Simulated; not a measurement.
# Neighbours in BiPt, shell by shell

BiPt (space group P6₃/mmc, No. 194), a = 4.363 Å and c = 5.484 Å. This is the relaxed structure, by PBEsol.

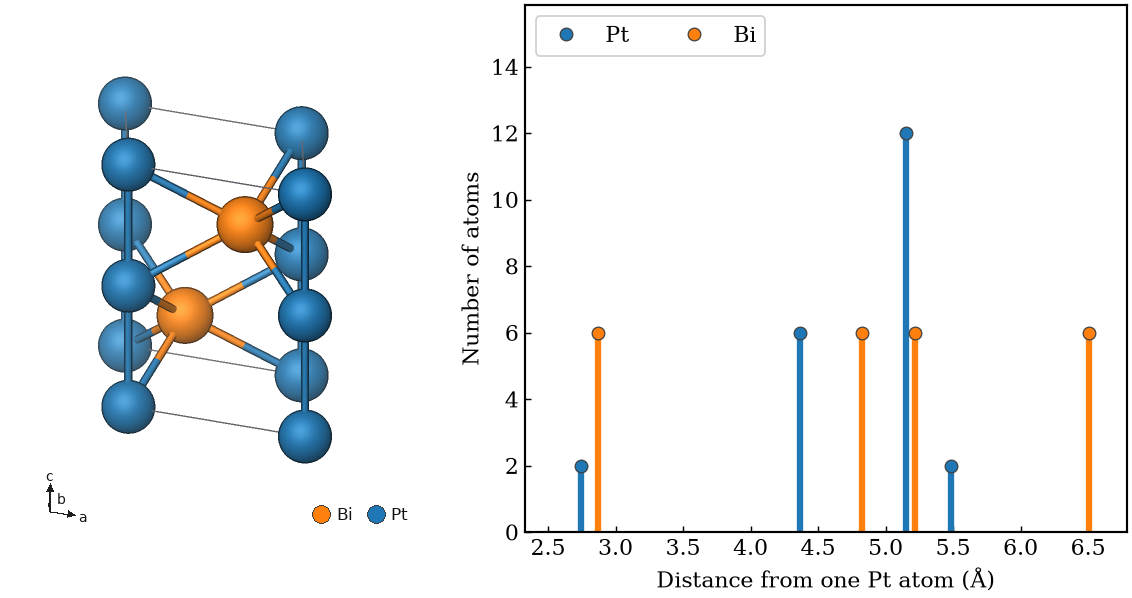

Counting outward from one Pt, the atoms come in shells: 2 Pt at 2.74 Å, 6 Bi at 2.87 Å, 6 Pt at 4.36 Å and 6 Bi at 4.82 Å. A pair distribution function has its peaks at these distances, each broadened by the atoms' motion. The nearest atoms are Pt themselves.

| distance (Å) | element | atoms |
| --- | --- | --- |
| 2.742 | Pt | 2 |
| 2.868 | Bi | 6 |
| 4.363 | Pt | 6 |
| 4.823 | Bi | 6 |
| 5.153 | Pt | 12 |
| 5.221 | Bi | 6 |
| 5.484 | Pt | 2 |
| 6.504 | Bi | 6 |

Whether BiPt takes this structure at room conditions isn't tested here.

Measured cost: 59 s on 4 threads of Intel Xeon at 2.50GHz (Skylake/Cascade Lake), shared host (cell relaxation, PBEsol, BiPt, 4 atoms, k-mesh 9×9×6, cutoff 420 eV).
